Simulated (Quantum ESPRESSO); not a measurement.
# Bands by layer and vacuum level of bilayer T-PtS2, part 8 of 8

Aim: the bands that angle-resolved photoemission would see on bilayer T-PtS2, and the vacuum level. Spin–orbit coupling is left out of the bands unless a step names it.

Quantum ESPRESSO 7.5; DFT, PBE, plane waves, ultrasoft GBRV pseudopotentials, scalar-relativistic.

So far. Step 2 (The crystal that the slab is cut from: self-consistent …): At this level the gap is 0.84 eV on the k-mesh of the self-consistent run, which can miss the band edges.

## 9. Bands by layer (continued)

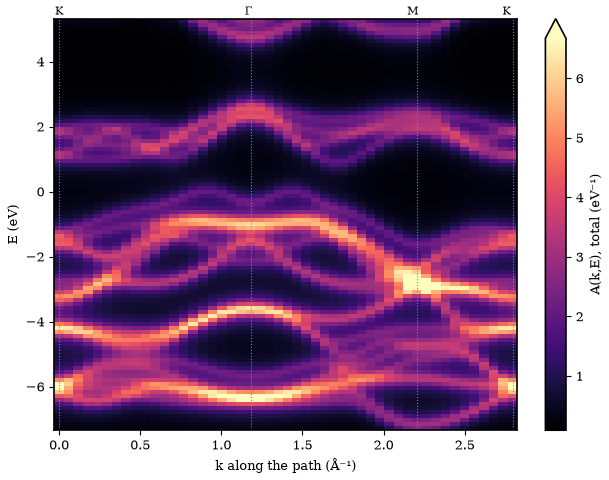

A(k,E), total over k along the path and E. Zero: valence-band maximum.

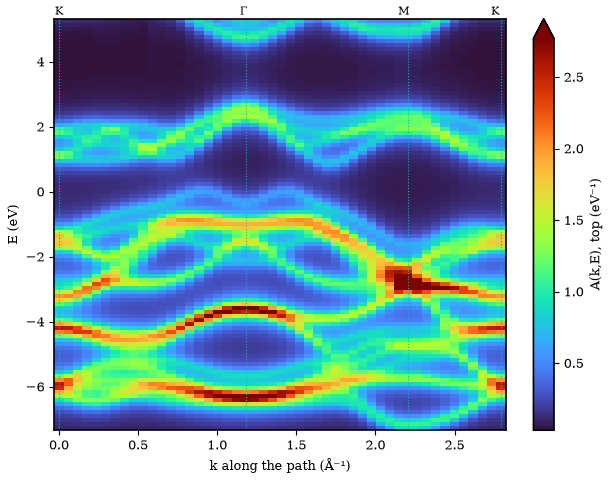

A(k,E), top over k along the path and E. Zero: valence-band maximum.

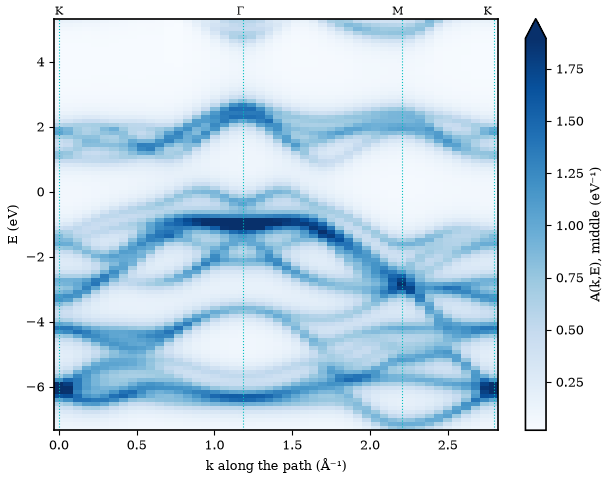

A(k,E), middle over k along the path and E. Zero: valence-band maximum.

Peaks of A(k,E) at the labelled points: for each region the eleven nearest the zero at most, each over 6 % of that point's highest, and the highest may be left out; weight and spread sum the levels within three half widths or 0.3 eV, so near peaks share levels. Peaks of the spectral function, the first 40 of 82 rows:

| point | weight on | E (eV) | A (1/eV) | weight near the peak | rms spread of levels (eV) |
| --- | --- | --- | --- | --- | --- |
| K | total | -6.02 | 7.296 | 6 | 0.142 |
| K | total | -4.22 | 6.415 | 4 | 0.048 |
| K | total | -3.26 | 5.039 | 4 | 0.224 |
| K | total | -2.8 | 2.627 | 4 | 0.224 |
| K | total | -1.6 | 4.444 | 4 | 0.15 |
| K | total | -1.38 | 4.414 | 4 | 0.15 |
| K | total | 1.14 | 3.474 | 2 | 0 |
| K | total | 1.86 | 3.45 | 2 | 0 |
| K | top | -5.96 | 2.589 | 2.134 | 0.144 |
| K | top | -4.22 | 2.56 | 1.603 | 0.048 |
| K | top | -3.24 | 1.999 | 1.467 | 0.2 |
| K | top | -1.6 | 1.792 | 1.641 | 0.15 |
| K | top | -1.38 | 1.827 | 1.641 | 0.15 |
| K | top | 1.14 | 1.356 | 0.787 | 0 |
| K | top | 1.86 | 1.216 | 0.698 | 0 |
| K | middle | -6.08 | 2.552 | 1.92 | 0.118 |
| K | middle | -4.22 | 1.39 | 0.851 | 0.047 |
| K | middle | -3.3 | 1.208 | 1.171 | 0.266 |
| K | middle | -2.78 | 0.961 | 1.171 | 0.266 |
| K | middle | -1.62 | 0.966 | 0.806 | 0.149 |
| K | middle | 1.14 | 0.85 | 0.478 | 0 |
| K | middle | 1.86 | 1.098 | 0.65 | 0 |
| Γ | total | -6.34 | 7.756 | 5 | 0.048 |
| Γ | total | -5.68 | 2.317 | 1 | 0 |
| Γ | total | -3.62 | 6.517 | 4 | 0.007 |
| Γ | total | -2.14 | 2.277 | 3 | 0.288 |
| Γ | total | -1.54 | 4.351 | 6 | 0.253 |
| Γ | total | -1.04 | 6.259 | 6 | 0.253 |
| Γ | total | -0.36 | 2.284 | 3 | 0.293 |
| Γ | total | 2.34 | 4.224 | 4 | 0.161 |
| Γ | total | 2.6 | 4.225 | 4 | 0.161 |
| Γ | total | 4.76 | 3.497 | 3 | 0.216 |
| Γ | total | 5.22 | 2.738 | 4 | 0.311 |
| Γ | top | -6.34 | 3.166 | 2.033 | 0.045 |
| Γ | top | -5.68 | 0.919 | 0.39 | 0 |
| Γ | top | -3.62 | 2.933 | 1.81 | 0.007 |
| Γ | top | -2.14 | 0.721 | 1.149 | 0.264 |
| Γ | top | -1.54 | 1.724 | 2.044 | 0.264 |
| Γ | top | -1.04 | 1.906 | 2.044 | 0.264 |
| Γ | top | -0.36 | 0.642 | 0.874 | 0.285 |

States with weight above 0.08 nearest the zero at K of the zone, within the window kept, -7.2 to 5.4 eV (levels that the program groups as degenerate share a row):

| E (eV) | weight, total | weight, top | weight, middle |
| --- | --- | --- | --- |
| -4.27 | 2.00 | 0.77 | 0.50 |
| -4.17 | 2.00 | 0.84 | 0.35 |
| -3.35 | 1.00 | 0.30 | 0.40 |
| -3.22 | 1.00 | 0.44 | 0.16 |
| -3.22 | 1.00 | 0.45 | 0.14 |
| -2.76 | 1.00 | 0.28 | 0.47 |
| -1.64 | 2.00 | 0.80 | 0.46 |
| -1.34 | 2.00 | 0.84 | 0.35 |
| 1.14 | 2.00 | 0.79 | 0.48 |
| 1.87 | 2.00 | 0.70 | 0.65 |

States with weight above 0.08 nearest the zero at Γ of the zone, within the window kept, -7.2 to 5.4 eV (levels that the program groups as degenerate share a row):

| E (eV) | weight, total | weight, top | weight, middle |
| --- | --- | --- | --- |
| -3.63 | 2.00 | 0.90 | 0.27 |
| -3.62 | 2.00 | 0.91 | 0.26 |
| -2.16 | 1.00 | 0.28 | 0.47 |
| -1.55 | 2.00 | 0.86 | 0.33 |
| -1.10 | 2.00 | 0.57 | 0.90 |
| -0.95 | 2.00 | 0.61 | 0.82 |
| -0.33 | 1.00 | 0.26 | 0.51 |
| 2.31 | 2.00 | 0.67 | 0.68 |
| 2.63 | 2.00 | 0.66 | 0.70 |
| 4.71 | 1.00 | 0.31 | 0.09 |

States with weight above 0.08 nearest the zero at M of the zone, within the window kept, -7.2 to 5.4 eV (levels that the program groups as degenerate share a row):

| E (eV) | weight, total | weight, top | weight, middle |
| --- | --- | --- | --- |
| -2.85 | 1.00 | 0.45 | 0.14 |
| -2.69 | 1.00 | 0.40 | 0.22 |
| -2.63 | 1.00 | 0.33 | 0.37 |
| -2.42 | 1.00 | 0.46 | 0.10 |
| -2.36 | 1.00 | 0.47 | 0.07 |
| -1.63 | 1.00 | 0.26 | 0.50 |
| 1.88 | 1.00 | 0.38 | 0.27 |
| 2.00 | 1.00 | 0.33 | 0.35 |
| 2.28 | 1.00 | 0.41 | 0.21 |
| 2.49 | 1.00 | 0.34 | 0.35 |

## 10. Outcome

- ionisation potential: 5.64 eV
- electron affinity (Kohn–Sham): 4.73 eV

The valence top of bilayer T-PtS2 lies 5.64 eV below the vacuum and the lowest empty level 4.73 eV. The gap on the path is indirect, from a point between K and Γ to a point between Γ and M. At 21.2 eV the valence spectrum has its highest listed peaks within 10.8 eV at 1.4 eV (Pt 5d), 2.8 eV (Pt 5d), 4.3 eV (Pt 5d) and 5.9 eV (Pt 5d). At 1486.7 eV the valence spectrum has its highest listed peaks within 13 eV at 2.8 eV (Pt 5d), 4.3 eV (Pt 5d), 5.9 eV (Pt 5d) and 12.9 eV (S 3s). The shell named is the one with most of the intensity, cross sections included, not always the one with most states there. Spin–orbit coupling is left out, which matters for the heavy atoms here. The affinity uses the Kohn–Sham gap, which is too small, so the true affinity is lower and the true ionisation potential usually higher.

Measured cost of this study's runs, whether or not they are used above (PtS2, cutoff 544.2 eV), on shared hosts:

| program | run | level | atoms | k-mesh | hardware | wall time |
| --- | --- | --- | --- | --- | --- | --- |
| Quantum ESPRESSO's pw.x | SCF | PBE | 3 | 12×12×6 | 8 MPI ranks of Arm Neoverse N1 | 17 s |
| Quantum ESPRESSO's pw.x | states at fixed density | PBE | 3 | 12×12×8 | 8 MPI ranks of Arm Neoverse N1 | 22 s |
| Quantum ESPRESSO's projwfc.x | projections | PBE | 3 | 12×12×6 | 8 MPI ranks of Arm Neoverse N1 | 2.1 s |
| Quantum ESPRESSO's pw.x | cell relaxation | PBE+D3(BJ) | 6 | 6×6×1 | 8 MPI ranks of Arm Neoverse N1 | 3.4 min |
| Quantum ESPRESSO's pw.x | SCF | PBE | 6 | 12×12×1 | 8 MPI ranks of Arm Neoverse N1 | 61 s |
| Quantum ESPRESSO's pp.x and average.x | post-processing | PBE | 6 | 12×12×1 | 1 thread of Arm Neoverse N1 | 2.9 s |
| Quantum ESPRESSO's projwfc.x | projections | PBE | 6 | 12×12×1 | 8 MPI ranks of Arm Neoverse N1 | 1.6 s |
| Quantum ESPRESSO's pw.x | bands at fixed density | PBE | 6 | – | 8 MPI ranks of Arm Neoverse N1 | 68 s |

Each time is that of one step. Some steps read the files of earlier runs, which need not all be listed here.

[Hosts, paths, dates, database ids (printed as entryN), source tags and the programs' standing remarks are cut or masked in the printed files.]

[Maps of the electrostatic potential energy from the unnamed code leave out the sawtooth potential of an applied field or a dipole correction, so their vacuum need not be flat; work functions include it.]
